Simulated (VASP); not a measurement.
# Lattice of LaB6 across functionals and dispersion corrections

How close do the usual functionals, with and without dispersion, come to the cell of LaB6? The levels: PBE, LDA, r2SCAN and PBE + D3(BJ). The start is a cell from a database of measured crystal structures.

Method: PBE; plane waves and PAW (La, B), in the first sound run; inputs show where later runs differ, in VASP 6.6.1.

**Measured values to reproduce.**

“Magnetostriction of AlFe2B2 in High Magnetic Fields” (2020, arxiv:2008.00057) reports for LaB6, cubic hexaboride, by powder XRD, LeBail fit (NIST SRM 660b reference powder, 300 K): lattice constant a (a at zero magnetic field) 4.157 ± 0.0001 Å [LaB6 is also the reference standard used to calibrate the diffraction geometry, so the …].

## (1) Set-up

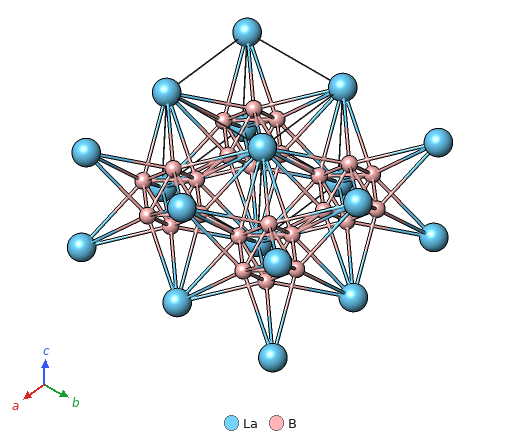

The cell as given, from a free direction (lanthanum blue, boron pink). 2×2×1 cells are drawn. Some periodic images of atoms are drawn too.

## (2) Relaxation with PBE

The start need not lie at this functional's minimum. ISIF = 3 frees volume, shape and positions, and EDIFFG sets the threshold on forces and stress at which the search stops. PBE, the usual starting point, adds the gradient of the density.

INCAR

```
SYSTEM = LaB6
PREC = Accurate
ENCUT = 520
EDIFF = 1E-06
NELM = 100
ISMEAR = -1
SIGMA = 0.05
LREAL = .FALSE.
ALGO = Normal
GGA = PE
NBANDS = 21
LASPH = .TRUE.
LORBIT = 11
LWAVE = .FALSE.
LCHARG = .FALSE.
KPAR = 2
IBRION = 2
NSW = 60
ISIF = 3
EDIFFG = -0.01
```

POSCAR

```
LaB6
1.0
    4.1570600000      0.0000000000      0.0000000000
    0.0000000000      4.1570600000      0.0000000000
    0.0000000000      0.0000000000      4.1570600000
La B
1 6
Direct
    0.0000000000      0.0000000000      0.0000000000
    0.1985300000      0.5000000000      0.5000000000
    0.5000000000      0.1985300000      0.5000000000
    0.8014700000      0.5000000000      0.5000000000
    0.5000000000      0.8014700000      0.5000000000
    0.5000000000      0.5000000000      0.1985300000
    0.5000000000      0.5000000000      0.8014700000
```

KPOINTS

```
Automatic mesh
0
Gamma
7 7 7
0 0 0
```

Potentials, in the order of the species: La and B (PBE family, release 64).

Run with:

```
> mpirun -np 2 vasp_std
```

The program printed:

```text
[banner, memory and clock lines left out]
running    2 mpi-ranks, on    1 nodes
 distrk:  each k-point on    1 cores,    2 groups
 distr:  one band on    1 cores,    1 groups

 POSCAR found type information on POSCAR LaB
 POSCAR found :  2 types and       7 ions
 LDA part: xc-table for (Slater+PW92), standard interpolation
 POSCAR, INCAR and KPOINTS ok, starting setup
 FFT: planning ... GRIDC
 FFT: planning ... GRID_SOFT
 FFT: planning ... GRID
 WAVECAR not read
 entering main loop
       N       E                     dE             d eps       ncg     rms          rms(c)
DAV:   1     0.224661597002E+03    0.22466E+03   -0.11173E+04   864   0.177E+03
DAV:   2    -0.940959764319E+01   -0.23407E+03   -0.20800E+03  1000   0.299E+02
DAV:   3    -0.519483233471E+02   -0.42539E+02   -0.39497E+02  1267   0.151E+02
DAV:   4    -0.533457248861E+02   -0.13974E+01   -0.13910E+01  1494   0.283E+01
DAV:   5    -0.534107271224E+02   -0.65002E-01   -0.64824E-01  1277   0.457E+00    0.906E+00
DAV:   6    -0.493539181594E+02    0.40568E+01   -0.99876E+00  1329   0.177E+01    0.462E+00
DAV:   7    -0.490694847608E+02    0.28443E+00   -0.45263E+00  1464   0.111E+01    0.191E+00
DAV:   8    -0.492023451623E+02   -0.13286E+00   -0.23829E+00  1435   0.143E+01    0.151E+00
DAV:   9    -0.490528314053E+02    0.14951E+00   -0.36995E-01  1451   0.482E+00    0.743E-01
DAV:  10    -0.490312986717E+02    0.21533E-01   -0.30315E-01  1475   0.433E+00    0.238E-01
DAV:  11    -0.490300013945E+02    0.12973E-02   -0.17529E-02  1384   0.122E+00    0.129E-01
DAV:  12    -0.490297558772E+02    0.24552E-03   -0.84934E-04  1510   0.208E-01    0.894E-02
DAV:  13    -0.490293407993E+02    0.41508E-03   -0.26100E-03  1472   0.446E-01    0.646E-03
DAV:  14    -0.490293496972E+02   -0.88979E-05   -0.10544E-04  1344   0.790E-02    0.284E-03
DAV:  15    -0.490293502608E+02   -0.56357E-06   -0.40708E-06  1360   0.146E-02
   1 F= -.49029350E+02 E0= -.49021785E+02  d E =-.490294E+02
 curvature:   0.00 expect dE= 0.000E+00 dE for cont linesearch  0.000E+00
 trial: gam= 0.00000 g(F)=  0.280E-01 g(S)=  0.113E-02 ort = 0.000E+00 (trialstep = 0.100E+01)
 search vector abs. value=  0.291E-01
 bond charge predicted
       N       E                     dE             d eps       ncg     rms          rms(c)
DAV:   1    -0.490195807478E+02    0.97689E-02   -0.21709E+00  1000   0.836E+00    0.559E-01
DAV:   2    -0.490173497049E+02    0.22310E-02   -0.10488E-01  1422   0.279E+00    0.302E-01
DAV:   3    -0.490140436767E+02    0.33060E-02   -0.25188E-02  1344   0.930E-01    0.687E-02
DAV:   4    -0.490139303179E+02    0.11336E-03   -0.47991E-03  1457   0.579E-01    0.617E-02
DAV:   5    -0.490138420060E+02    0.88312E-04   -0.54219E-04  1419   0.171E-01    0.117E-02
DAV:   6    -0.490138440808E+02   -0.20748E-05   -0.39646E-05  1191   0.435E-02    0.677E-03
DAV:   7    -0.490138450073E+02   -0.92653E-06   -0.89028E-06  1361   0.208E-02
   2 F= -.49013845E+02 E0= -.49005492E+02  d E =0.155053E-01
 trial-energy change:    0.015505  1 .order    0.015595   -0.029098    0.060288
 step:   0.3269(harm=  0.3255)  dis= 0.00490  next Energy=   -49.034109 (dE=-0.476E-02)
 bond charge predicted
       N       E                     dE             d eps       ncg     rms          rms(c)
DAV:   1    -0.490365986695E+02   -0.22755E-01   -0.98539E-01  1000   0.565E+00    0.373E-01
DAV:   2    -0.490357082699E+02    0.89040E-03   -0.47980E-02  1393   0.189E+00    0.202E-01
DAV:   3    -0.490341553814E+02    0.15529E-02   -0.10058E-02  1320   0.575E-01    0.427E-02
DAV:   4    -0.490341327955E+02    0.22586E-04   -0.15588E-03  1404   0.322E-01    0.385E-02
DAV:   5    -0.490341026485E+02    0.30147E-04   -0.21914E-04  1387   0.103E-01    0.788E-03
DAV:   6    -0.490341007817E+02    0.18669E-05   -0.20939E-05  1248   0.322E-02    0.430E-03
DAV:   7    -0.490341001211E+02    0.66051E-06   -0.20916E-06  1125   0.114E-02
   3 F= -.49034100E+02 E0= -.49026253E+02  d E =-.474986E-02
 curvature:  -0.16 expect dE=-0.204E-06 dE for cont linesearch -0.663E-08
 trial: gam=-0.00114 g(F)=  0.377E-09 g(S)=  0.125E-05 ort = 0.344E-04 (trialstep = 0.865E+00)
 search vector abs. value=  0.121E-05
 reached required accuracy - stopping structural energy minimisation
```

It took 28 s on 2 MPI ranks of Intel Xeon 6975P-C (Granite Rapids), shared host; peak memory 0.38 GiB.

Lines that name or quote the potential files are left out of all logs, and their timing lines are given in words.

Parts of OUTCAR (step 2):

```text
ion  position               nearest neighbor table
   1  0.000  0.000  0.000-
   2  0.199  0.500  0.500-   4 1.65   3 1.77   5 1.77   6 1.77   7 1.77
   3  0.500  0.199  0.500-   5 1.65   4 1.77   2 1.77   6 1.77   7 1.77
   4  0.801  0.500  0.500-   2 1.65   3 1.77   5 1.77   6 1.77   7 1.77
   5  0.500  0.801  0.500-   3 1.65   2 1.77   4 1.77   6 1.77   7 1.77
   6  0.500  0.500  0.199-   7 1.65   3 1.77   4 1.77   5 1.77   2 1.77
   7  0.500  0.500  0.801-   6 1.65   3 1.77   4 1.77   5 1.77   2 1.77

  LATTYP: Found a simple cubic cell.
 ALAT       =     4.1570600000

 Subroutine GETGRP returns: Found 48 space group operations
 (whereof 48 operations were pure point group operations)

The static configuration has the point symmetry O_h .

 Found     20 irreducible k-points:

   k-points           NKPTS =     20   k-points in BZ     NKDIM =     20   number of bands    NBANDS=     21

   dimension x,y,z NGX =    32 NGY =   32 NGZ =   32
   dimension x,y,z NGXF=    64 NGYF=   64 NGZF=   64

   ENCUT  =  520.0 eV  38.22 Ry    6.18 a.u.   7.73  7.73  7.73*2*pi/ulx,y,z

   NELECT =      29.0000    total number of electrons

 k-points in reciprocal lattice and weights: Automatic mesh
   0.00000000  0.00000000  0.00000000       0.003
   0.14285714  0.00000000  0.00000000       0.017
   0.28571429  0.00000000  0.00000000       0.017
   0.42857143  0.00000000  0.00000000       0.017
   0.14285714  0.14285714  0.00000000       0.035
   0.28571429  0.14285714  0.00000000       0.070
   0.42857143  0.14285714  0.00000000       0.070
   0.28571429  0.28571429  0.00000000       0.035
   0.42857143  0.28571429  0.00000000       0.070
[...]
0.42857143  0.42857143  0.28571429       0.070
   0.42857143  0.42857143  0.42857143       0.023

 average (electrostatic) potential at core
       1 -95.8479       2 -24.0179       3 -24.0179       4 -24.0179       5 -24.0179
       6 -24.0179       7 -24.0179

 E-fermi :   8.5984

 k-point     1 :       0.0000    0.0000    0.0000
  band No.  band energies     occupation
    ...
     10       1.6090      2.00000
     11       1.6090      2.00000
     12       6.7154      2.00000
     13       6.7154      2.00000
     14       6.7154      2.00000
     15       8.7897      0.04270
     16       8.7897      0.04270
     17       8.7897      0.04270
     18      10.0831      0.00000
     19      10.0831      0.00000
    ...

 k-point     2 :       0.1429    0.0000    0.0000
  band No.  band energies     occupation
    ...
     11       2.7092      2.00000
     12       6.2025      2.00000
     13       6.2025      2.00000
     14       6.7797      2.00000
     15       7.9592      1.99999
     16       9.3584      0.00000
     17       9.3584      0.00000
     18      10.1327      0.00000
     19      10.4401      0.00000
     20      10.4567      0.00000
    ...

 k-point     3 :       0.2857    0.0000    0.0000
  band No.  band energies     occupation
    ...
     11       4.1633      2.00000
     12       5.5253      2.00000
     13       5.5253      2.00000
     14       6.8732      2.00000
     15       6.9360      2.00000
     16       9.9650      0.00000
     17       9.9650      0.00000
     18      10.1432      0.00000
     19      10.5336      0.00000
     20      10.6252      0.00000
    ...

  Total       -0.0077880     -0.0077880     -0.0077880      0.0000000      0.0000000     -0.0000000
  in kB       -0.1739651     -0.1739651     -0.1739651      0.0000000      0.0000000     -0.0000000
  external PRESSURE =      -0.1739651 kB  Pullay stress =       0.0000000 kB

  energy-cutoff  :      520.00
  volume of cell :       71.73
      direct lattice vectors                 reciprocal lattice vectors
     4.154869322 -0.000000000 -0.000000000     0.240681456  0.000000000  0.000000000
    -0.000000000  4.154869322  0.000000000     0.000000000  0.240681456  0.000000000
    -0.000000000 -0.000000000  4.154869322     0.000000000 -0.000000000  0.240681456

 POSITION                                       TOTAL-FORCE (eV/Angst)
 -----------------------------------------------------------------------------------
     -0.00000     -0.00000      4.15487         0.000000      0.000000      0.000000
      0.82975      2.07743      2.07743        -0.000036      0.000000      0.000000
      2.07743      0.82975      2.07743         0.000000     -0.000036     -0.000000
      3.32512      2.07743      2.07743         0.000036      0.000000     -0.000000
      2.07743      3.32512      2.07743        -0.000000      0.000036      0.000000
      2.07743      2.07743      0.82975         0.000000      0.000000     -0.000036
      2.07743      2.07743      3.32512        -0.000000      0.000000      0.000036
 -----------------------------------------------------------------------------------
    total drift:                                0.000000      0.000000     -0.000000

  FREE ENERGIE OF THE ION-ELECTRON SYSTEM (eV)
  ---------------------------------------------------
  free  energy   TOTEN  =       -49.0341001211 eV

  energy  without entropy=      -49.0184049918  energy(sigma->0) =      -49.02625256

 reached required accuracy - stopping structural energy minimisation

 total charge
# of ion       s       p       d       f       tot
--------------------------------------------------
    1        1.992   5.660   0.630   0.230   8.511
    2        0.695   1.361   0.000   0.000   2.056
    3        0.695   1.361   0.000   0.000   2.056
    4        0.695   1.361   0.000   0.000   2.056
    5        0.695   1.361   0.000   0.000   2.056
    6        0.695   1.361   0.000   0.000   2.056
    7        0.695   1.361   0.000   0.000   2.056
--------------------------------------------------
tot          6.164  13.825   0.630   0.230  20.848

[... 3 further parts left out ...]
```

CONTCAR:

```
LaB6
   1.00000000000000
     4.1548693223969391   -0.0000000000000000   -0.0000000000000000
    -0.0000000000000000    4.1548693223969391    0.0000000000000000
    -0.0000000000000000   -0.0000000000000000    4.1548693223969391
  La              B
     1     6
Direct
     0.0000000000000000    0.0000000000000000    1.0000000000000000
     0.1997051319245562    0.5000000000000000    0.5000000000000000
     0.5000000000000000    0.1997051319245562    0.5000000000000000
     0.8002948680754438    0.5000000000000000    0.5000000000000000
     0.5000000000000000    0.8002948680754438    0.5000000000000000
     0.5000000000000000    0.5000000000000000    0.1997051319245562
     0.5000000000000000    0.5000000000000000    0.8002948680754438
```

This run has no spin polarisation. Its electron count is odd, so without a moment it is a metal by construction. The run keeps the 48 symmetry operations of its start, so it cannot find a distortion of lower symmetry.

The steps of the relaxation:

| step | energy less that of the first step (eV) | largest force (eV/Å) | pressure (GPa) | volume (Å³) |
| --- | --- | --- | --- | --- |
| 1 | 0.0000 | 0.3108 | -0.52 | 71.84 |
| 2 | 0.0155 | 0.6424 | 1.15 | 71.49 |
| 3 | -0.0048 | 0.0000 | -0.02 | 71.73 |

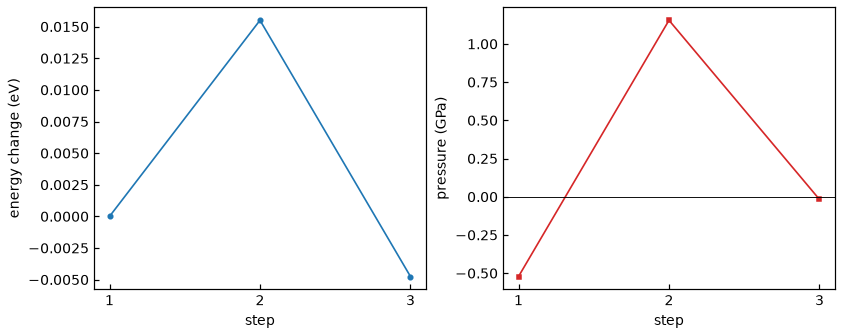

Energy and pressure along the relaxation.

```
conventional cell, symmetrised  before  after  change
                         a (Å)   4.157  4.155  -0.1 %
                         b (Å)   4.157  4.155  -0.1 %
                         c (Å)   4.157  4.155  -0.1 %
              volume (Å³/atom)   10.26  10.25  -0.2 %
```

Final coordinates:

```cif
data_structure
_symmetry_space_group_name_H-M 'P 1'
_symmetry_Int_Tables_number 1
_cell_length_a 4.1549
_cell_length_b 4.1549
_cell_length_c 4.1549
_cell_angle_alpha 90.000
_cell_angle_beta 90.000
_cell_angle_gamma 90.000
_cell_volume 71.73
loop_
_atom_site_label
_atom_site_type_symbol
_atom_site_fract_x
_atom_site_fract_y
_atom_site_fract_z
_atom_site_occupancy
La1 La 0.00000 0.00000 0.00000 1
B2 B 0.19971 0.50000 0.50000 1
B3 B 0.50000 0.19971 0.50000 1
B4 B 0.80029 0.50000 0.50000 1
B5 B 0.50000 0.80029 0.50000 1
B6 B 0.50000 0.50000 0.19971 1
B7 B 0.50000 0.50000 0.80029 1
```

This step gave:

```yaml
electrons: 29
bands: 21
irreducible_k_points: 20
symmetry_operations: 48
free_energy_toten: -49.03 eV
energy_at_zero_smearing: -49.03 eV
fermi_energy: 8.598 eV
pressure: -0.01740 GPa
metallic: yes
scf_cycles_over_all_ionic_steps: 29
```

It ends with forces under 0.001 eV/Å and a pressure of -0.02 GPa. The volume lies -0.2 % from that of the database's start, which holds the thermal and zero-point expansion of its experiment. The conventional cell has a = 4.155 Å.

(Continued in part 2 of 3.)

[Lines on the potential files, build, host, timing and source positions are cut from VASP's logs without a mark.]

[Logs are printed without paths, hosts, clocks, repeated set-up lines and the standing remarks that a program may print on its own settings, such as how far it seeks lower states.]

[Hosts, paths, dates, database ids (printed as entryN), source tags and the programs' standing remarks are cut or masked in the printed files.]

[A measured line is paired with the nearest computed mode of its activity, which favours agreement.]

[In band tables of VASP the shares of atoms and orbitals are scaled to a sum of 1 inside the atoms' spheres.]
